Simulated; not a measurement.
# BNH (doublet): one geometry, many settings at scale of all distances = 1.476

Aim: run BNH (doublet) at one geometry under a spread of methods and options, and see what each costs and gives.

Computed with an electronic-structure code, Gaussian basis. Level: the settings change from run to run.

18 further runs of the same task are left out: 1 for a mislabelled method, 2 for a known fault of the program, 10 that didn't finish, 5 set aside as unsound or not needed.

**1. The geometry**

The geometry derives from a PBE0/def2-TZVP stationary point (not a proven minimum). All distances are scaled together.

3 atoms, charge 0, spin multiplicity 2.

Atoms are counted from 1 here; the program's logs count them from 0.

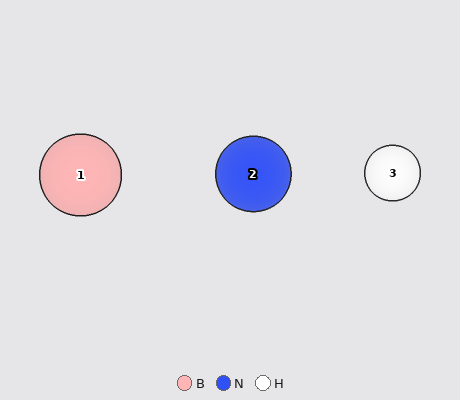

The geometry (boron pink, nitrogen blue, hydrogen white); atoms are numbered from 1 in the order of the file.

Geometry (Å):

```tsv
atom	x (Å)	y (Å)	z (Å)
B1	0.0000	0.0000	1.7022
N2	0.0000	0.0000	-0.1185
H3	0.0000	0.0000	-1.5837
```

**2. MRCISD+Q(relaxed)(5,3)/STO-3G**

Contents of in.yaml:

```yaml
crystal:
  periodic: [false, false, false]
  atoms:
    - {symbol: B, position_ang: [0.000000, 0.000000, 1.702190]}
    - {symbol: N, position_ang: [0.000000, 0.000000, -0.118527]}
    - {symbol: H, position_ang: [0.000000, 0.000000, -1.583662]}
basis:
  gaussian: {orbitals: STO-3G}
magnetization: {spin_polarized: false, initial_magnetization: 1}
correlation: {method: fic_mrcisd_q_relaxed, electrons: all, active_space: {window: {electrons: 5, orbitals: 3}}}
scf: {lower_state_search: full}
```

Started as:

```bash
> dft run in.yaml --threads 1 --pin off --events-out ev --progress --plain --max-ram 2393MiB
```

The log of the run:

```text
Functional definition: HF
  name "HF"
  cite "Fock, Z. Phys. 61, 126 (1930) doi:10.1007/BF01340294"
  parent pbe
  exchange = exact_x
  correlation = 0
140 factors; integrals over basis functions are off by at most 2.0e-5 eV
mean field evaluation 1: about -2129.4109 eV, gradient 1.9e1 eV
mean field evaluation 2: about -2129.4480 eV, gradient 1.9e1 eV
mean field evaluation 4: about -2131.0024 eV, gradient 3.0e0 eV
mean field evaluation 8: about -2131.2767 eV, gradient 2.2e-1 eV
mean field evaluation 16: about -2119.1043 eV, gradient 3.4e0 eV
mean field evaluation 32: about -2131.2771 eV, gradient 1.3e-6 eV
mean field evaluation 64: about -2131.2770 eV, gradient 7.6e-2 eV
mean field evaluation 96: about -2127.7710 eV, gradient 4.4e-1 eV
mean field evaluation 128: about -2126.9085 eV, gradient 1.8e1 eV
mean field evaluation 160: about -2103.3924 eV, gradient 5.5e-1 eV
mean field -2131.27707352 eV, -78.3229878202 hartree, gradient 2.0e-6 eV, S^2 0.750000; 12 other end points of the search recorded, 0 dependent functions left out
reference -2131.27707352 eV, -78.3229878202 hartree; 7, 6 occupied and 4, 5 virtual orbitals, 140 factors
state -2131.27707352 eV, -78.3229878202 hartree
contracted CI cycle   1: correlation 0.00000000 eV, 0.0000000000 hartree, residual 1.04e1 eV
contracted CI cycle   2: correlation -3.10974719 eV, -0.1142811012 hartree, residual 3.64e0 eV
contracted CI cycle   3: correlation -3.56587257 eV, -0.1310434000 hartree, residual 1.52e0 eV
contracted CI cycle   4: correlation -3.65707516 eV, -0.1343950331 hartree, residual 7.07e-1 eV
contracted CI cycle   5: correlation -3.67686875 eV, -0.1351224341 hartree, residual 3.10e-1 eV
contracted CI cycle   6: correlation -3.67946261 eV, -0.1352177568 hartree, residual 1.35e-1 eV
contracted CI cycle   7: correlation -3.68000637 eV, -0.1352377398 hartree, residual 5.73e-2 eV
contracted CI cycle   8: correlation -3.68009472 eV, -0.1352409864 hartree, residual 2.52e-2 eV
contracted CI cycle   9: correlation -3.68011227 eV, -0.1352416314 hartree, residual 1.11e-2 eV
contracted CI cycle  10: correlation -3.68011606 eV, -0.1352417707 hartree, residual 5.61e-3 eV
contracted CI cycle  11: correlation -3.68011667 eV, -0.1352417930 hartree, residual 1.84e-3 eV
contracted CI cycle  12: correlation -3.68011674 eV, -0.1352417958 hartree, residual 6.59e-4 eV
contracted CI cycle  13: correlation -3.68011675 eV, -0.1352417962 hartree, residual 2.72e-4 eV
state -2131.27707352 eV, -78.3229878202 hartree; corrected -2135.69315236 eV, -78.4852757243 hartree
WARN: 2 active orbitals are nearly empty or full. The corrections depend on them more than the energy does, and are more stable in an active space without them
Total energy: -2135.69315236 eV, -78.4852757243 hartree
```

It took 0.36 s on 1 thread of Arm Neoverse V2, shared host.

From the report: 1 determinant; active occupations 2.00, 2.00, 1.00. The report marks this result as in doubt.

**3. MRCISD+Q(9,6)/cc-pVDZ**

Contents of in.yaml:

```yaml
crystal:
  periodic: [false, false, false]
  atoms:
    - {symbol: B, position_ang: [0.000000, 0.000000, 1.702190]}
    - {symbol: N, position_ang: [0.000000, 0.000000, -0.118527]}
    - {symbol: H, position_ang: [0.000000, 0.000000, -1.583662]}
basis:
  gaussian: {orbitals: cc-pVDZ, fitting: {mean_field: def2-universal-jkfit}}
magnetization: {spin_polarized: false, initial_magnetization: 1}
hamiltonian: {pseudopotentials: {relativity: none}}
correlation: {method: fic_mrcisd_q, electrons: valence, active_space: {window: {electrons: 9, orbitals: 6}}}
```

The command is unchanged.

The log of the run:

```text
Functional definition: HF
  name "HF"
  cite "Fock, Z. Phys. 61, 126 (1930) doi:10.1007/BF01340294"
  parent pbe
  exchange = exact_x
  correlation = 0
170 factors; integrals over basis functions are off by at most 4.8e-1 eV
mean field evaluation 1: about -2160.3241 eV, gradient 1.8e1 eV
mean field evaluation 2: about -2160.5543 eV, gradient 1.5e1 eV
mean field evaluation 4: about -2161.5043 eV, gradient 9.6e-1 eV
mean field evaluation 8: about -2154.8096 eV, gradient 2.9e1 eV
mean field evaluation 16: about -2161.5095 eV, gradient 1.0e-2 eV
mean field -2161.50953287 eV, -79.4340102093 hartree, gradient 1.6e-6 eV, S^2 0.750000; 5 other end points of the search recorded, 0 dependent functions left out
reference -2161.50953287 eV, -79.4340102093 hartree; 7, 6 occupied and 26, 27 virtual orbitals, 170 factors
state -2162.53134372 eV, -79.4715610653 hartree
contracted CI cycle   1: correlation 0.00000000 eV, 0.0000000000 hartree, residual 1.96e1 eV
contracted CI cycle   2: correlation -5.05405568 eV, -0.1857331206 hartree, residual 4.45e0 eV
contracted CI cycle   3: correlation -5.44331520 eV, -0.2000381440 hartree, residual 1.78e0 eV
contracted CI cycle   4: correlation -5.50942101 eV, -0.2024674878 hartree, residual 7.03e-1 eV
contracted CI cycle   5: correlation -5.51873169 eV, -0.2028096488 hartree, residual 2.51e-1 eV
contracted CI cycle   6: correlation -5.52011541 eV, -0.2028604995 hartree, residual 1.04e-1 eV
contracted CI cycle   7: correlation -5.52035217 eV, -0.2028692003 hartree, residual 4.08e-2 eV
contracted CI cycle   8: correlation -5.52038974 eV, -0.2028705810 hartree, residual 1.66e-2 eV
contracted CI cycle   9: correlation -5.52039589 eV, -0.2028708070 hartree, residual 6.99e-3 eV
contracted CI cycle  10: correlation -5.52039692 eV, -0.2028708448 hartree, residual 2.67e-3 eV
contracted CI cycle  11: correlation -5.52039706 eV, -0.2028708499 hartree, residual 8.85e-4 eV
contracted CI cycle  12: correlation -5.52039707 eV, -0.2028708506 hartree, residual 2.89e-4 eV
state -2162.53134372 eV, -79.4715610653 hartree; corrected -2168.75398929 eV, -79.7002390723 hartree
Total energy: -2168.75398929 eV, -79.7002390723 hartree
```

It took 0.6 s on 1 thread of Arm Neoverse V2, shared host.

From the report: 23 determinants; active occupations 2.00, 2.00, 2.00, 1.92, 1.00, 0.09.

**4. NEVPT2(3,2)/cc-pVDZ**

Contents of in.yaml:

```yaml
crystal:
  periodic: [false, false, false]
  atoms:
    - {symbol: B, position_ang: [0.000000, 0.000000, 1.702190]}
    - {symbol: N, position_ang: [0.000000, 0.000000, -0.118527]}
    - {symbol: H, position_ang: [0.000000, 0.000000, -1.583662]}
basis:
  gaussian: {orbitals: cc-pVDZ}
magnetization: {spin_polarized: false, initial_magnetization: 1}
correlation: {method: sc_nevpt2, electrons: outside_noble_gas, active_space: {window: {electrons: 3, orbitals: 2}, states: [{multiplicity: 2, weights: [1, 1]}]}}
```

Same command.

The log of the run:

```text
Functional definition: HF
  name "HF"
  cite "Fock, Z. Phys. 61, 126 (1930) doi:10.1007/BF01340294"
  parent pbe
  exchange = exact_x
  correlation = 0
574 factors; integrals over basis functions are off by at most 1.2e-7 eV
mean field evaluation 1: about -2160.3235 eV, gradient 1.8e1 eV
mean field evaluation 2: about -2160.3243 eV, gradient 1.8e1 eV
mean field evaluation 4: about -2161.4413 eV, gradient 3.3e0 eV
mean field evaluation 8: about -2161.5098 eV, gradient 3.3e-4 eV
mean field evaluation 16: about -2158.0354 eV, gradient 2.1e-1 eV
mean field evaluation 32: about -2161.4851 eV, gradient 1.5e0 eV
mean field -2161.50981614 eV, -79.4340206193 hartree, gradient 2.8e-6 eV, S^2 0.750000; 5 other end points of the search recorded, 0 dependent functions left out
reference -2161.50981614 eV, -79.4340206193 hartree; 7, 6 occupied and 26, 27 virtual orbitals, 574 factors
state -2161.45893142 eV, -79.4321506402 hartree
state -2161.45893142 eV, -79.4321506401 hartree
state -2161.45893142 eV, -79.4321506402 hartree; corrected -2167.21352014 eV, -79.6436278751 hartree
state -2161.45893142 eV, -79.4321506401 hartree; corrected -2167.21352014 eV, -79.6436278751 hartree
Total energy: -2167.21352014 eV, -79.6436278751 hartree
```

It took 0.36 s on 1 thread of Arm Neoverse V2, shared host.

From the report: 1 determinant; active occupations (of the averaged states) 1.50, 1.50.

**5. BCCD/6-31G**

Contents of in.yaml:

```yaml
crystal:
  periodic: [false, false, false]
  atoms:
    - {symbol: B, position_ang: [0.000000, 0.000000, 1.702190]}
    - {symbol: N, position_ang: [0.000000, 0.000000, -0.118527]}
    - {symbol: H, position_ang: [0.000000, 0.000000, -1.583662]}
basis:
  gaussian: {orbitals: 6-31G}
magnetization: {spin_polarized: false, initial_magnetization: 1}
hamiltonian: {xc: {name: PBE}}
correlation: {method: bccd, electrons: outside_noble_gas}
scf: {lower_state_search: off}
```

The command is unchanged.

The log of the run:

```text
Functional definition: PBE
  name "PBE"
  cite "Perdew, Burke & Ernzerhof, Phys. Rev. Lett. 77, 3865 (1996) doi:10.1103/PhysRevLett.77.3865"
  parent pbe
  parameter kappa = 0.804
  parameter beta = 0.06672455060314922
  exchange = pbe_x(kappa = kappa, mu = beta*pi^2/3)
  correlation = pbe_c(beta = beta)
these checks for a lower state are left out or cut short: stability, starts, cluster_reference, orbital_swaps, neighbouring_geometries, increment
290 factors; integrals over basis functions are off by at most 2.4e-4 eV
mean field evaluation 1: about -2154.1139 eV, gradient 7.3e1 eV
mean field evaluation 2: about -2154.1110 eV, gradient 7.3e1 eV
mean field evaluation 4: about -2162.7647 eV, gradient 3.9e1 eV
mean field evaluation 8: about -2171.1574 eV, gradient 3.8e0 eV
mean field evaluation 16: about -2171.2463 eV, gradient 2.7e0 eV
mean field -2171.31953316 eV, -79.7945210705 hartree, gradient 1.9e-6 eV, S^2 0.750000; 0 other end points of the search recorded, 0 dependent functions left out
2 core orbitals not correlated: weight in the atoms' cores, before any rotation towards them, 1.000 or more for the frozen orbitals, at most 0.000 for the correlated occupied ones
reference -2160.04399367 eV, -79.3801526371 hartree; 5, 4 occupied and 13, 14 virtual orbitals, 290 factors
second order -4.96692738 eV of doubles, -0.56419677 eV of singles
cycle   1  -4.98484748 eV  change    5.2e-1 eV  update   1.7e-1
cycle   2  -5.43790437 eV  change   -4.5e-1 eV  update   1.0e-1
cycle   3  -5.64057997 eV  change   -2.0e-1 eV  update   3.3e-2
cycle   4  -5.69299820 eV  change   -5.2e-2 eV  update   1.6e-2
cycle   5  -5.71024304 eV  change   -1.7e-2 eV  update   1.0e-2
cycle   6  -5.71148492 eV  change   -1.2e-3 eV  update   6.0e-3
cycle   7  -5.71041916 eV  change    1.1e-3 eV  update   2.9e-3
cycle   8  -5.71042861 eV  change   -9.4e-6 eV  update   1.2e-3
cycle   9  -5.71043555 eV  change   -6.9e-6 eV  update   6.5e-4
cycle  10  -5.71024901 eV  change    1.9e-4 eV  update   3.6e-4
cycle  11  -5.71010112 eV  change    1.5e-4 eV  update   1.8e-4
cycle  12  -5.71000845 eV  change    9.3e-5 eV  update   9.9e-5
cycle  13  -5.71001184 eV  change   -3.4e-6 eV  update   6.0e-5
cycle  14  -5.71001571 eV  change   -3.9e-6 eV  update   3.4e-5
cycle  15  -5.71001316 eV  change    2.5e-6 eV  update   1.7e-5
cycle  16  -5.70999004 eV  change    2.3e-5 eV  update   8.4e-6
cycle  17  -5.70998575 eV  change    4.3e-6 eV  update   4.1e-6
Total energy: -2165.75397942 eV, -79.5899907431 hartree
Checks for a lower state left out: stability, starts, cluster_reference, orbital_swaps, neighbouring_geometries, increment
```

Wall time 0.6 s (1 thread of Arm Neoverse V2, shared host).

From the report: correlation -5.7100 eV; largest double amplitude 0.11.

**6. CCSDT(Q) on UHF/6-31G**

Contents of in.yaml:

```yaml
crystal:
  periodic: [false, false, false]
  atoms:
    - {symbol: B, position_ang: [0.000000, 0.000000, 1.702190]}
    - {symbol: N, position_ang: [0.000000, 0.000000, -0.118527]}
    - {symbol: H, position_ang: [0.000000, 0.000000, -1.583662]}
basis:
  gaussian: {orbitals: 6-31G, fitting: {mean_field: def2-universal-jkfit}}
magnetization: {spin_polarized: true, initial_magnetization: 1}
correlation: {method: ccsdt_q, electrons: all}
accuracy: high
```

Launched as before.

The log of the run:

```text
Functional definition: HF
  name "HF"
  cite "Fock, Z. Phys. 61, 126 (1930) doi:10.1007/BF01340294"
  parent pbe
  exchange = exact_x
  correlation = 0
170 factors; integrals over basis functions are off by at most 1.2e-1 eV
mean field evaluation 1: about -2159.6331 eV, gradient 1.3e1 eV
mean field evaluation 2: about -2160.3316 eV, gradient 1.0e1 eV
mean field evaluation 4: about -2160.9475 eV, gradient 7.6e-1 eV
mean field evaluation 8: about -2161.0407 eV, gradient 2.9e-1 eV
mean field evaluation 16: about -2161.0567 eV, gradient 8.9e-2 eV
mean field evaluation 32: about -2161.0645 eV, gradient 6.4e-2 eV
mean field evaluation 64: about -2161.0576 eV, gradient 1.1e-1 eV
mean field evaluation 96: about -2161.0567 eV, gradient 8.8e-2 eV
mean field evaluation 128: about -2161.0621 eV, gradient 3.5e-2 eV
mean field evaluation 160: about -2160.9321 eV, gradient 1.3e0 eV
mean field evaluation 192: about -2160.8535 eV, gradient 1.7e0 eV
mean field evaluation 224: about -2161.0556 eV, gradient 1.7e-1 eV
mean field evaluation 256: about -2161.0605 eV, gradient 3.6e-2 eV
mean field evaluation 288: about -2159.8734 eV, gradient 2.7e-1 eV
mean field evaluation 320: about -2157.1768 eV, gradient 6.3e0 eV
mean field evaluation 352: about -2161.0407 eV, gradient 2.9e-1 eV
mean field evaluation 384: about -2158.5253 eV, gradient 1.1e-1 eV
mean field evaluation 416: about -2160.8060 eV, gradient 1.2e0 eV
mean field evaluation 448: about -2156.6956 eV, gradient 7.3e0 eV
mean field evaluation 480: about -2161.0624 eV, gradient 2.0e-8 eV
mean field evaluation 512: about -2161.0613 eV, gradient 6.6e-2 eV
mean field evaluation 544: about -2159.8607 eV, gradient 3.8e-2 eV
mean field evaluation 576: about -2155.7129 eV, gradient 1.8e1 eV
mean field evaluation 608: about -2158.6850 eV, gradient 5.9e-4 eV
mean field -2161.06503368 eV, -79.4176751653 hartree, gradient 2.0e-8 eV, S^2 1.388557; 23 other end points of the search recorded, 0 dependent functions left out
determinant -2161.06503368 eV, -79.4176751653 hartree, with singles and doubles -2165.87002603 eV, -79.5942553771 hartree
determinant -2161.06239384 eV, -79.4175781530 hartree, with singles and doubles -2165.87085920 eV, -79.5942859955 hartree
determinant -2159.86350129 eV, -79.3735196644 hartree, with singles and doubles -2163.29873537 eV, -79.4997621884 hartree
determinant -2159.86079025 eV, -79.3734200356 hartree, with singles and doubles -2163.37674284 eV, -79.5026289098 hartree
determinant -2158.94804320 eV, -79.3398771999 hartree, with singles and doubles -2162.92610453 eV, -79.4860682575 hartree
determinant -2158.68497352 eV, -79.3302095676 hartree, with singles and doubles -2162.58133029 eV, -79.4733980378 hartree
determinant -2158.52458771 eV, -79.3243154977 hartree, with singles and doubles -2162.56828826 eV, -79.4729187521 hartree
determinant -2158.47215812 eV, -79.3223887459 hartree, with singles and doubles -2162.06012413 eV, -79.4542440647 hartree
determinant -2158.01424171 eV, -79.3055606284 hartree, with singles and doubles -2163.90447294 eV, -79.5220226333 hartree
determinant -2156.68089751 eV, -79.2565611328 hartree, with singles and doubles -2160.74931845 eV, -79.4060728446 hartree
determinant -2161.06503368 eV, -79.4176751653 hartree, with singles and doubles -2165.88917834 eV, -79.5949592114 hartree
determinant -2161.06239384 eV, -79.4175781530 hartree, with singles and doubles -2165.89032731 eV, -79.5950014355 hartree
reference -2161.06503368 eV, -79.4176751653 hartree; 7, 6 occupied and 13, 14 virtual orbitals, 170 factors
second order -3.38674608 eV of doubles, -0.00000000 eV of singles
cycle   1  -3.78596604 eV  change   -4.9e-1 eV  update   1.1e-1
cycle   2  -4.33295566 eV  change   -5.5e-1 eV  update   7.6e-2
cycle   3  -4.79611659 eV  change   -4.6e-1 eV  update   6.0e-2
cycle   4  -4.94433109 eV  change   -1.5e-1 eV  update   3.7e-2
cycle   5  -5.06496979 eV  change   -1.2e-1 eV  update   2.2e-2
cycle   6  -5.10119542 eV  change   -3.6e-2 eV  update   1.2e-2
cycle   7  -5.10578244 eV  change   -4.6e-3 eV  update   7.3e-3
cycle   8  -5.11664123 eV  change   -1.1e-2 eV  update   5.2e-3
cycle   9  -5.12758044 eV  change   -1.1e-2 eV  update   3.4e-3
cycle  10  -5.12598540 eV  change    1.6e-3 eV  update   2.1e-3
cycle  11  -5.12818324 eV  change   -2.2e-3 eV  update   1.4e-3
cycle  12  -5.12908029 eV  change   -9.0e-4 eV  update   8.3e-4
cycle  13  -5.12989433 eV  change   -8.1e-4 eV  update   5.1e-4
cycle  14  -5.13086265 eV  change   -9.7e-4 eV  update   3.4e-4
cycle  15  -5.13089530 eV  change   -3.3e-5 eV  update   2.5e-4
cycle  16  -5.13071889 eV  change    1.8e-4 eV  update   2.0e-4
cycle  17  -5.13049452 eV  change    2.2e-4 eV  update   1.6e-4
cycle  18  -5.13025868 eV  change    2.4e-4 eV  update   1.3e-4
cycle  19  -5.13023305 eV  change    2.6e-5 eV  update   9.4e-5
cycle  20  -5.13022226 eV  change    1.1e-5 eV  update   6.4e-5
cycle  21  -5.13021633 eV  change    5.9e-6 eV  update   4.2e-5
cycle  22  -5.13022933 eV  change   -1.3e-5 eV  update   2.9e-5
cycle  23  -5.13023178 eV  change   -2.5e-6 eV  update   1.9e-5
cycle  24  -5.13023503 eV  change   -3.2e-6 eV  update   1.2e-5
cycle  25  -5.13023541 eV  change   -3.9e-7 eV  update   7.4e-6
cycle  26  -5.13023271 eV  change    2.7e-6 eV  update   4.7e-6
cycle  27  -5.13023141 eV  change    1.3e-6 eV  update   3.2e-6
cycle  28  -5.13023133 eV  change    8.0e-8 eV  update   2.2e-6
cycle  29  -5.13023131 eV  change    1.7e-8 eV  update   1.7e-6
cycle  30  -5.13023229 eV  change   -9.8e-7 eV  update   1.3e-6
cycle  31  -5.13023326 eV  change   -9.7e-7 eV  update   9.6e-7
cycle  32  -5.13023404 eV  change   -7.7e-7 eV  update   6.3e-7
cycle  33  -5.13023454 eV  change   -5.0e-7 eV  update   4.1e-7
cycle  34  -5.13023487 eV  change   -3.3e-7 eV  update   2.9e-7
cycle  35  -5.13023498 eV  change   -1.0e-7 eV  update   2.0e-7
cycle  36  -5.13023510 eV  change   -1.2e-7 eV  update   1.2e-7
cycle  37  -5.13023508 eV  change    1.5e-8 eV  update   8.0e-8
cycle  38  -5.13023510 eV  change   -1.6e-8 eV  update   5.7e-8
cycle  39  -5.13023510 eV  change  -7.4e-10 eV  update   4.4e-8
cycle  40  -5.13023512 eV  change   -1.7e-8 eV  update   3.0e-8
cycle  41  -5.13023511 eV  change    5.1e-9 eV  update   1.5e-8
cycle  42  -5.13023511 eV  change  -6.6e-10 eV  update   9.1e-9
cycle  43  -5.13023511 eV  change    3.4e-9 eV  update   5.5e-9
cycle  44  -5.13023510 eV  change    5.0e-9 eV  update   3.7e-9
cycle  45  -5.13023510 eV  change    5.0e-9 eV  update   2.4e-9
cycle  46  -5.13023510 eV  change    3.9e-9 eV  update   1.5e-9
cycle  47  -5.13023509 eV  change    1.6e-9 eV  update   1.0e-9
cycle  48  -5.13023509 eV  change    1.1e-9 eV  update  7.2e-10
cycle  49  -5.13023509 eV  change   3.0e-10 eV  update  4.8e-10
perturbative correction -0.03739475 eV, -0.0013742316 hartree
WARN: these amplitudes may be one of several solutions (largest doubles amplitude 0.14, level shift 0.70 eV)
Total energy: -2166.23266352 eV, -79.6075820591 hartree
```

Run time: 7 s. Hardware: 1 thread of Arm Neoverse V2, shared host.

From the report: ⟨S²⟩ of the determinant 1.389 (pure doublet: 0.75); correlation -5.1676 eV; T1 0.084; largest double amplitude 0.14. The determinant is far from a pure spin state, so its energy mixes those of several spin states (harmless only where they are near-degenerate, as at dissociation). The report flags that the cluster equations may have other roots.

**7. The runs in one table**

Where basis and cores are those of an earlier FCI/6-31G run (-2166.1720 eV), and the state is the same kind, the miss against it is given. † marks a result that the program doubts.

```tsv
level	correlated	functions	energy (eV)	from FCI (meV)	time
MRCISD+Q(relaxed)(5,3)/STO-3G †	all	11	-2135.6932		0.36 s
MRCISD+Q(9,6)/cc-pVDZ	valence	33	-2168.7540		0.6 s
NEVPT2(3,2)/cc-pVDZ (mean of several states)	outside noble gas	33	-2167.2135		0.36 s
BCCD/6-31G (on PBE orbitals)	outside noble gas	20	-2165.7540	418.1	0.6 s
CCSDT(Q) on UHF/6-31G †	all	20	-2166.2327		7 s
```

**8. Summary of results**

```
quantity                                    value
    runs                                        5
quickest  MRCISD+Q(relaxed)(5,3)/STO-3G †, 0.36 s
 slowest             CCSDT(Q) on UHF/6-31G †, 7 s
```

Total energies in different bases, with other cores or another treatment of relativity can't be set against each other. CCSDT(Q) on UHF/6-31G † took 20 times as long as MRCISD+Q(relaxed)(5,3)/STO-3G †; the jobs differ in more than the method. Cores frozen from Kohn-Sham orbitals shift the total energy.
